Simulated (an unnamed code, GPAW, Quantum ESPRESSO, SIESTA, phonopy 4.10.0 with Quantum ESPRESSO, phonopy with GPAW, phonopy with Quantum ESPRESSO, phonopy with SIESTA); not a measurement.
# CsI (Pm-3m): modes at Γ in several programs

Wanted: relaxed cell and Γ modes of CsI (Pm-3m), from more than one program.

Calculated with Quantum ESPRESSO 7.5; DFT LDA, plane waves, GBRV ultrasoft pseudopotentials (first level).

### 1. The structure

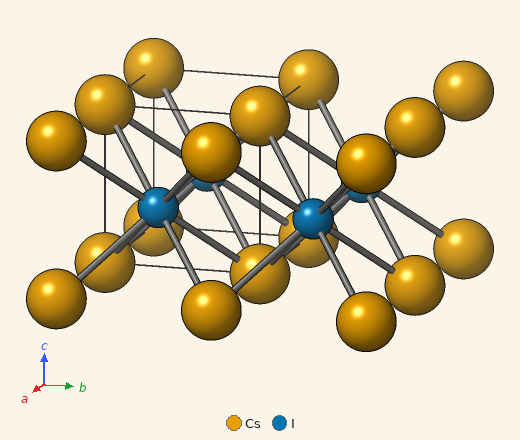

The cell as given, slightly off an axis (caesium orange, iodine blue). 2×2×1 cells are drawn. Some periodic images of atoms are drawn too.

### 2. A probe with smearing

A cheap run with smearing and empty bands tells whether the crystal has a gap, which sets the smearing width and the k meshes later on.

This step: DFT LDA, scalar-relativistic, plane waves, PAW; PAW set soft_1 (unnamed code).

Input file input.yaml:

```yaml
crystal:
  lattice:
    - [4.5667, 0.0, 0.0]
    - [0.0, 4.5667, 0.0]
    - [0.0, 0.0, 4.5667]
  atoms:
    - { symbol: Cs, position: [0.0, 0.0, 0.0] }
    - { symbol: I, position: [0.5, 0.5, 0.5] }
kpoints:
  mp_grid: { grid: [4, 4, 4] }
hamiltonian:
  xc: lda
  pseudopotentials: { kind: paw, paw: { folder: soft_1 }, xc_functional: pbe }
scf:
  occupations: { method: gaussian, width: 0.1 }
output:
  forces: true
  stress: true
  eigenvalues: true
```

Started as:

```
$ dft run input.yaml --threads 4 --pin off --max-ram 9216MiB --backend cpu --events-out ev --progress --plain --runs-dir out
```

Numbers of over 12 decimals in the logs are rounded to 6 here.

What it wrote:

```text
Engine: dft, aarch64-unknown-linux-gnu
Pseudopotentials: kind: paw
Pseudopotential: Cs, paw, valence charge 9, recommended cutoff 420 eV (normal), soft_1/Cs.paw
Pseudopotential: I, paw, valence charge 17, recommended cutoff 420 eV (normal), soft_1/I.paw
Functional definition: SPW92
  exchange = slater_x
  correlation = pw_c
Crystal: 2 atoms, lattice volume = 95.237 Å³
Basis set: ecut = 420 eV, 1863 PW (Γ)
Bands: 17, of which v1, the nominal top of the filled ones, is band 13 counted from 1 (12 counted from 0)
Symmetry: 48 space group operations
Space group: Pm-3m (ITA 221), of the structure as read, at distance tolerance 4.6e-5 Å
k-points: 10 of 64
Non-local potential: Cs, projectors of the file, l = 0: 3, l = 1: 2, l = 2: 2, l = 3: 2
Non-local potential: I, projectors of the file, l = 0: 2, l = 1: 2, l = 2: 2, l = 3: 1
[...]
E_ewald      = -2041.990108
  E_core_change = 1.051750  (= ΣΔE_core)
  E_smearing   = -0.000000  (= −TS)
  E_closure    = -0.000000  (closes the sum)
  Σ components = -12864.043311   (vs F -12864.043311, Δ=0.00e0)
--- Forces (eV/Å), atoms counted from 1 ---
  atom   1  Cs    -0.00000000     0.00000000     0.00000000
  atom   2  I      0.00000000     0.00000000     0.00000000
  max |Σ_I F_I| component: 4.01e-30 eV/Å
--- Stress (GPa, compression-positive) ---
       -1.389409       0.000000       0.000000
        0.000000      -1.389409       0.000000
        0.000000       0.000000      -1.389409
  P = ⅓ Tr σ = -1.3894 GPa (-13.894 kbar)
--- Band table (eV; the first three rows and the last of 10) ---
  k-point 0: bands = [... 9 lower, -3.2715, 3.6675, 3.6675, 3.6675, 7.2825, 7.7431, 7.7431, 11.4718]
  k-point 1: bands = [... 9 lower, -3.2382, 2.7723, 3.5899, 3.5899, 8.1047, 8.4554, 8.9963, 11.3218]
  k-point 2: bands = [... 9 lower, -3.2041, 2.1357, 3.5087, 3.5087, 8.7494, 9.9930, 10.2600, 10.3366]
  k-point 9: bands = [... 9 lower, -3.5381, 2.4151, 2.4151, 2.4151, 10.7263, 10.7264, 10.7264, 11.5033]
[key lines of the parts left out:]
SCF converged after 7 iterations
Free energy (F): -12864.043311 eV
Fermi energy:    5.520391 eV
```

It took 0.53 s on 4 threads of Arm Neoverse V1, shared host; peak memory 0.32 GiB; 1.5 s of CPU time.

Worked out from the results:

```yaml
pressure: -1.389 GPa
gap_on_the_k_mesh: 3.527 eV
volume_per_atom: 47.62 Å³
```

A gap of 3.5 eV opens on this mesh, so the crystal is taken as an insulator; the start stands at -1.4 GPa.

### 3. The level's own cell, Quantum ESPRESSO LDA

A level has its own equilibrium cell, which is sought here; levels that aren't relaxed below take the first one's cell. Plane waves with GBRV ultrasoft potentials: the basis doesn't move with the atoms and converges with the cutoff.

This step: DFT LDA, plane waves, GBRV ultrasoft pseudopotentials (Quantum ESPRESSO 7.5).

Input file relax.py:

```python
import os
import numpy as np
from ase.io import read, write
from ase.calculators.espresso import Espresso, EspressoProfile
from ase.constraints import FixSymmetry
from ase.optimize import BFGS
from ase.filters import FrechetCellFilter

def calculator(label):
    return Espresso(profile=EspressoProfile(command='mpirun -n 4 pw.x -nk 4', pseudo_dir=os.path.abspath('pseudo')), directory=label,
                    pseudopotentials={'Cs': 'Cs.upf', 'I': 'I.upf'}, kpts=(6, 6, 6),
                    input_data=dict(ecutwfc=54.0, ecutrho=324.0, occupations='smearing', smearing='gaussian', degauss=0.002, conv_thr=1e-10,
                                    mixing_beta=0.7, electron_maxstep=200, tprnfor=True, tstress=True))

atoms = read('POSCAR')
atoms.set_constraint(FixSymmetry(atoms, symprec=1e-3))
atoms.calc = calculator('relax')
opt = BFGS(FrechetCellFilter(atoms), trajectory='relax.traj')
if not opt.run(fmax=0.002, steps=80):
    raise RuntimeError('relaxation not converged')
print('cell', atoms.cell.cellpar().round(4), 'volume per atom', round(atoms.get_volume() / len(atoms), 4))
```

Input file POSCAR:

```
Cs I 
 1.0000000000000000
     4.5667000000000000    0.0000000000000000    0.0000000000000000
     0.0000000000000000    4.5667000000000000    0.0000000000000000
     0.0000000000000000    0.0000000000000000    4.5667000000000000
 Cs  I  
   1   1
Direct
  0.0000000000000000  0.0000000000000000  0.0000000000000000
  0.5000000000000000  0.5000000000000000  0.5000000000000000
```

Started as:

```
$ python relax.py
```

What it wrote:

```text
[clock times left out]
Step          Energy          fmax
BFGS:    0    -1740.894184        0.432493
BFGS:    1    -1740.901889        0.403508
BFGS:    2    -1740.943343        0.111902
BFGS:    3    -1740.946071        0.019187
BFGS:    4    -1740.946151        0.000702
cell [ 4.3959  4.3959  4.3959 90.     90.     90.    ] volume per atom 42.4721
```

Step by step:

```csv
step,energy less that of the first step (eV),volume (Å³)
1,0.0000,95.24
2,-0.0077,94.36
3,-0.0492,82.94
4,-0.0519,85.29
5,-0.0520,84.94
```

| conventional cell, symmetrised | before | after | change |
| --- | --- | --- | --- |
| a (Å) | 4.567 | 4.396 | -3.7 % |
| b (Å) | 4.567 | 4.396 | -3.7 % |
| c (Å) | 4.567 | 4.396 | -3.7 % |
| volume (Å³/atom) | 47.62 | 42.47 | -10.8 % |

Final coordinates:

```
Cs I
1.0
     4.39587    0.00000    0.00000
     0.00000    4.39587    0.00000
     0.00000    0.00000    4.39587
Cs I
1 1
Direct
  0.00000 0.00000 0.00000
  0.50000 0.50000 0.50000
```

Numbers from this step:

```yaml
volume_per_atom: 42.47 Å³
```

The cutoff is raised for this step, since the stress converges more slowly than the forces and a low one would shrink the cell.

### 4. Forces on displaced atoms, Quantum ESPRESSO LDA (own cell)

At the zone centre all cells move alike, so single atoms of the unit cell are moved, by 0.02 Å along the few directions that symmetry leaves unlike.

Input file forces.py:

```python
import os
import numpy as np
from ase.io import read, write
from ase.calculators.espresso import Espresso, EspressoProfile
from glob import glob

def calculator(label):
    return Espresso(profile=EspressoProfile(command='mpirun -n 4 pw.x -nk 4', pseudo_dir=os.path.abspath('pseudo')), directory=label,
                    pseudopotentials={'Cs': 'Cs.upf', 'I': 'I.upf'}, kpts=(6, 6, 6),
                    input_data=dict(ecutwfc=40.0, ecutrho=240.0, occupations='smearing', smearing='gaussian', degauss=0.002, conv_thr=1e-10,
                                    mixing_beta=0.7, electron_maxstep=200, tprnfor=True, tstress=False))

forces = []
for name in sorted(glob('POSCAR-*')):
    atoms = read(name, format='vasp')
    atoms.calc = calculator(name.replace('POSCAR', 'disp'))
    forces.append(atoms.get_forces())
    print(name, 'energy', round(atoms.get_potential_energy(), 6), 'eV  largest force', round(float(abs(forces[-1]).max()), 5), 'eV/A', flush=True)
np.save('forces.npy', np.array(forces))
```

Input file POSCAR:

```
Cs I 
 1.0000000000000000
     4.3958684999999988    0.0000000000000000    0.0000000000000000
     0.0000000000000000    4.3958684999999988    0.0000000000000000
     0.0000000000000000    0.0000000000000000    4.3958684999999988
 Cs  I  
   1   1
Direct
  0.0000000000000000  0.0000000000000000  0.0000000000000000
  0.5000000000000000  0.5000000000000000  0.5000000000000000
```

Input file displace.py:

```python
import phonopy
from phonopy.interface.calculator import read_crystal_structure, write_supercells_with_displacements

cell, info = read_crystal_structure('POSCAR', interface_mode='vasp')
ph = phonopy.Phonopy(cell, supercell_matrix=[1, 1, 1], primitive_matrix='P')
ph.generate_displacements(distance=0.02)
write_supercells_with_displacements('vasp', ph.supercell, ph.supercells_with_displacements)
ph.save('phonopy_disp.yaml')
print(len(ph.supercells_with_displacements), 'displaced supercells of', len(ph.supercell), 'atoms')
```

Started as:

```
$ python displace.py
$ python forces.py
```

What it wrote:

```text
POSCAR-001 energy -1740.944917 eV  largest force 0.02265 eV/A
POSCAR-002 energy -1740.945014 eV  largest force 0.02265 eV/A
```

The largest force component is 0.023 eV/Å. The forces are taken at 40 Ry, well under the cutoff of the relaxation, so they carry a larger basis error.

### 5. From forces to phonons, Quantum ESPRESSO LDA (own cell)

Forces over shifts give the constants, symmetry fills in the rest, and the drift of the forces is removed so that the acoustic modes vanish at Γ.

Input file phonons.py:

```python
import numpy as np
import phonopy

ph = phonopy.load('phonopy_disp.yaml', produce_fc=False, is_nac=False)
f = np.load('forces.npy')
ph.forces = f - f.mean(axis=1, keepdims=True)
ph.produce_force_constants()
ph.symmetrize_force_constants()
ph.run_qpoints([[0, 0, 0]])
print('THz', np.round(ph.qpoints.frequencies[0], 3))
ph.set_irreps([0, 0, 0], degeneracy_tolerance=0.05)
ph.show_irreps()
```

Started as:

```
$ python phonons.py
```

What it wrote:

```text
THz [-0.    -0.     0.     2.065  2.065  2.065]

-------------------------------
  Irreducible representations
-------------------------------
q-point: [0. 0. 0.]
Point group: m-3m
Point group at q-point: m-3m

Original rotation matrices:

     1         2         3         4         5         6
 --------  --------  --------  --------  --------  --------
  1  0  0  -1  0  0   0 -1  0   0  1  0  -1  0  0   1  0  0
  0  1  0   0 -1  0   1  0  0  -1  0  0   0 -1  0   0  1  0
  0  0  1   0  0 -1   0  0  1   0  0 -1   0  0  1   0  0 -1

     7         8         9        10        11        12
 --------  --------  --------  --------  --------  --------
  0  1  0   0 -1  0   1  0  0  -1  0  0   0 -1  0   0  1  0
 -1  0  0   1  0  0   0 -1  0   0  1  0  -1  0  0   1  0  0
  0  0  1   0  0 -1   0  0 -1   0  0  1   0  0 -1   0  0  1

    13        14        15        16        17        18
 --------  --------  --------  --------  --------  --------
 -1  0  0   1  0  0   0  1  0   0 -1  0   0  0  1   0  0 -1
  0  1  0   0 -1  0   1  0  0  -1  0  0   1  0  0  -1  0  0
  0  0 -1   0  0  1   0  0 -1   0  0  1   0  1  0   0 -1  0

    19        20        21        22        23        24
 --------  --------  --------  --------  --------  --------
  0  0  1   0  0 -1   0  0  1   0  0 -1   0  0  1   0  0 -1
  0 -1  0   0  1  0  -1  0  0   1  0  0   0  1  0   0 -1  0
  1  0  0  -1  0  0   0 -1  0   0  1  0  -1  0  0   1  0  0

    25        26        27        28        29        30
 --------  --------  --------  --------  --------  --------
  0  0 -1   0  0  1   0  0 -1   0  0  1   0  0 -1   0  0  1
  1  0  0  -1  0  0   0 -1  0   0  1  0  -1  0  0   1  0  0
  0 -1  0   0  1  0  -1  0  0   1  0  0   0  1  0   0 -1  0

    31        32        33        34        35        36
 --------  --------  --------  --------  --------  --------
  0  0 -1   0  0  1   0  1  0   0 -1  0   1  0  0  -1  0  0
[...]
37        38        39        40        41        42
 --------  --------  --------  --------  --------  --------
[...]
43        44        45        46        47        48
 --------  --------  --------  --------  --------  --------
[...]
Transformation matrix:

 1.000  0.000  0.000
 0.000  1.000  0.000
 0.000  0.000  1.000

Rotation matrices after transformation matrix:

     E         i        C4        S4       C4^2       sgh
 --------  --------  --------  --------  --------  --------
[...]
C4        S4       C4^2       sgh       C2        sgd
 --------  --------  --------  --------  --------  --------
[...]
C4^2       sgh       C2        sgd       C3        S6
 --------  --------  --------  --------  --------  --------
[...]
C2        sgd       C3        S6        C4        S4
 --------  --------  --------  --------  --------  --------
[...]
C3        S6        C2        sgd       C3        S6
 --------  --------  --------  --------  --------  --------
[...]
C4        S4        C3        S6        C4        S4
 --------  --------  --------  --------  --------  --------
[...]
0  1  0   0 -1  0   0  0  1   0  0 -1   0  0  1   0  0 -1
  1  0  0  -1  0  0   1  0  0  -1  0  0   0 -1  0   0  1  0

    C3        S6        C2        sgd       C3        S6
 --------  --------  --------  --------  --------  --------
  0 -1  0   0  1  0  -1  0  0   1  0  0   0 -1  0   0  1  0
  0  0  1   0  0 -1   0  0  1   0  0 -1   0  0 -1   0  0  1
 -1  0  0   1  0  0   0  1  0   0 -1  0   1  0  0  -1  0  0

    C2        sgd       C3        S6        C4        S4
 --------  --------  --------  --------  --------  --------
 -1  0  0   1  0  0   0  1  0   0 -1  0   1  0  0  -1  0  0
  0  0 -1   0  0  1   0  0 -1   0  0  1   0  0 -1   0  0  1
  0 -1  0   0  1  0  -1  0  0   1  0  0   0  1  0   0 -1  0

Character table:

  1 (  -0.000): T1u
    ( 3,   0.0) ( 3, 180.0) ( 1,   0.0) ( 1, 180.0) ( 1, 180.0) ( 1,   0.0)
    ( 1,   0.0) ( 1, 180.0) ( 1, 180.0) ( 1,   0.0) ( 1, 180.0) ( 1,   0.0)
    ( 1, 180.0) ( 1,   0.0) ( 1, 180.0) ( 1,   0.0) ( 0,   0.0) ( 0,   0.0)
    ( 1, 180.0) ( 1,   0.0) ( 0,   0.0) ( 0,   0.0) ( 1,   0.0) ( 1, 180.0)
    ( 0,   0.0) ( 0,   0.0) ( 1, 180.0) ( 1,   0.0) ( 0,   0.0) ( 0,   0.0)
    ( 1,   0.0) ( 1, 180.0) ( 0,   0.0) ( 0,   0.0) ( 1,   0.0) ( 1, 180.0)
    ( 0,   0.0) ( 0,   0.0) ( 1, 180.0) ( 1,   0.0) ( 0,   0.0) ( 0,   0.0)
    ( 1, 180.0) ( 1,   0.0) ( 0,   0.0) ( 0,   0.0) ( 1,   0.0) ( 1, 180.0)

  4 (   2.065): T1u
    ( 3,   0.0) ( 3, 180.0) ( 1,   0.0) ( 1, 180.0) ( 1, 180.0) ( 1,   0.0)
    ( 1,   0.0) ( 1, 180.0) ( 1, 180.0) ( 1,   0.0) ( 1, 180.0) ( 1,   0.0)
    ( 1, 180.0) ( 1,   0.0) ( 1, 180.0) ( 1,   0.0) ( 0,   0.0) ( 0,   0.0)
    ( 1, 180.0) ( 1,   0.0) ( 0,   0.0) ( 0,   0.0) ( 1,   0.0) ( 1, 180.0)
    ( 0,   0.0) ( 0,   0.0) ( 1, 180.0) ( 1,   0.0) ( 0,   0.0) ( 0,   0.0)
    ( 1,   0.0) ( 1, 180.0) ( 0,   0.0) ( 0,   0.0) ( 1,   0.0) ( 1, 180.0)
    ( 0,   0.0) ( 0,   0.0) ( 1, 180.0) ( 1,   0.0) ( 0,   0.0) ( 0,   0.0)
    ( 1, 180.0) ( 1,   0.0) ( 0,   0.0) ( 0,   0.0) ( 1,   0.0) ( 1, 180.0)
```

Worked out from the results:

* highest optical zone-centre mode (no LO-TO term): 68.87 cm⁻¹
* lowest optical zone-centre mode: 68.87 cm⁻¹

No LO-TO term; unit eigenvectors of the mass-weighted matrix. Modes at Γ, with each element's share of the kinetic energy:

```
mode  frequency (cm⁻¹)  symmetry  Cs %  I %
   1               0.0       T1u    51   49
   2               0.0       T1u    51   49
   3               0.0       T1u    51   49
   4              68.9       T1u    49   51
   5              68.9       T1u    49   51
   6              68.9       T1u    49   51
```

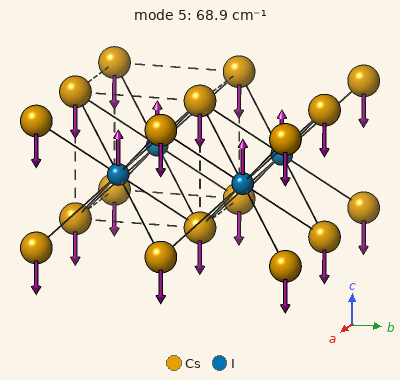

Displacement patterns of mode 5 at Γ; arrows are exaggerated. 2×2×1 cells are drawn. Some periodic images of atoms are drawn too.

The lowest optical mode at Γ lies at 69 cm⁻¹.

### 6. Relaxing the cell, GPAW LDA

A level has its own equilibrium cell, which is sought here; levels that aren't relaxed below take the first one's cell. Plane waves don't move with the atoms and converge with the cutoff; the PAW setups add fixed atomic parts.

This step: DFT LDA, scalar-relativistic, plane waves, GPAW PAW setups (GPAW 26.7.0).

Input file relax.py:

```python
import os
import numpy as np
from ase.io import read, write
from gpaw import GPAW, PW, FermiDirac
from ase.constraints import FixSymmetry
from ase.optimize import BFGS
from ase.filters import FrechetCellFilter

def calculator(label):
    return GPAW(mode=PW(650), xc='LDA', kpts={'size': (6, 6, 6), 'gamma': True}, occupations=FermiDirac(0.01),
                convergence={'forces': 1e-4, 'density': 1e-7}, maxiter=200, txt=label + '.txt')

atoms = read('POSCAR')
atoms.set_constraint(FixSymmetry(atoms, symprec=1e-3))
atoms.calc = calculator('relax')
opt = BFGS(FrechetCellFilter(atoms), trajectory='relax.traj')
if not opt.run(fmax=0.002, steps=80):
    raise RuntimeError('relaxation not converged')
print('cell', atoms.cell.cellpar().round(4), 'volume per atom', round(atoms.get_volume() / len(atoms), 4))
```

POSCAR is that of step 4.

Started as:

```
$ mpirun -n 4 gpaw python relax.py
```

What it wrote:

```text
[clock times left out]
Step          Energy          fmax
BFGS:    0       -6.165679        0.034810
BFGS:    1       -6.165728        0.031347
BFGS:    2       -6.165970        0.000347
cell [ 4.4069  4.4069  4.4069 90.     90.     90.    ] volume per atom 42.7918
cell [ 4.4069  4.4069  4.4069 90.     90.     90.    ] volume per atom 42.7918
cell [ 4.4069  4.4069  4.4069 90.     90.     90.    ] volume per atom 42.7918
cell [ 4.4069  4.4069  4.4069 90.     90.     90.    ] volume per atom 42.7918
```

The steps of the relaxation:

```csv
step,energy less that of the first step (eV),volume (Å³)
1,0.0000,84.94
2,0.0000,85.01
3,-0.0003,85.58
```

```csv
"conventional cell, symmetrised",before,after,change
a (Å),4.396,4.407,+0.3 %
b (Å),4.396,4.407,+0.3 %
c (Å),4.396,4.407,+0.3 %
volume (Å³/atom),42.47,42.79,+0.8 %
```

Final coordinates:

```
Cs I
1.0
     4.40687    0.00000    0.00000
     0.00000    4.40687    0.00000
     0.00000    0.00000    4.40687
Cs I
1 1
Direct
  0.00000 0.00000 0.00000
  0.50000 0.50000 0.50000
```

Numbers from this step:

| Item | Value |
| --- | --- |
| volume per atom | 42.79 Å³ |

Its volume is 0.8 % above that of the first level. The cutoff is raised for this step, since the stress converges more slowly than the forces and a low one would shrink the cell.

### 7. Forces on displaced atoms, GPAW LDA (own cell)

Input file forces.py:

```python
import os
import numpy as np
from ase.io import read, write
from gpaw import GPAW, PW, FermiDirac
from glob import glob
from ase.parallel import parprint, world

def calculator(label):
    return GPAW(mode=PW(600), xc='LDA', kpts={'size': (6, 6, 6), 'gamma': True}, occupations=FermiDirac(0.01),
                convergence={'forces': 1e-4, 'density': 1e-7}, maxiter=200, txt=label + '.txt')

forces = []
for name in sorted(glob('POSCAR-*')):
    atoms = read(name, format='vasp')
    atoms.calc = calculator(name.replace('POSCAR', 'disp'))
    forces.append(atoms.get_forces())
    parprint(name, 'energy', round(atoms.get_potential_energy(), 6), 'eV  largest force', round(float(abs(forces[-1]).max()), 5), 'eV/A', flush=True)
if world.rank == 0:
    np.save('forces.npy', np.array(forces))
```

Input file POSCAR:

```
Cs I 
 1.0000000000000000
     4.4068688000000016    0.0000000000000000    0.0000000000000000
     0.0000000000000000    4.4068688000000016    0.0000000000000000
     0.0000000000000000    0.0000000000000000    4.4068688000000016
 Cs  I  
   1   1
Direct
  0.0000000000000000  0.0000000000000000  0.0000000000000000
  0.5000000000000000  0.5000000000000000  0.5000000000000000
```

displace.py is that of step 4.

Started as:

```
$ python displace.py
$ mpirun -n 4 gpaw python forces.py
```

What it wrote:

```text
POSCAR-001 energy -6.165339 eV  largest force 0.0223 eV/A
POSCAR-002 energy -6.165339 eV  largest force 0.0223 eV/A
```

Numbers from this step:

```yaml
net_force_left_over_by_displaced_cell: 0, 0 eV/Å
```

The largest force component is 0.022 eV/Å.

[end of part 1 of 2]

[Host names and launcher messages were left out of these logs when they were recorded.]

[Logs are printed without paths, hosts, clocks, repeated set-up lines and the standing remarks that a program may print on its own settings, such as how far it seeks lower states.]

[Hosts, paths, dates, database ids (printed as entryN), source tags and the programs' standing remarks are cut or masked in the printed files.]
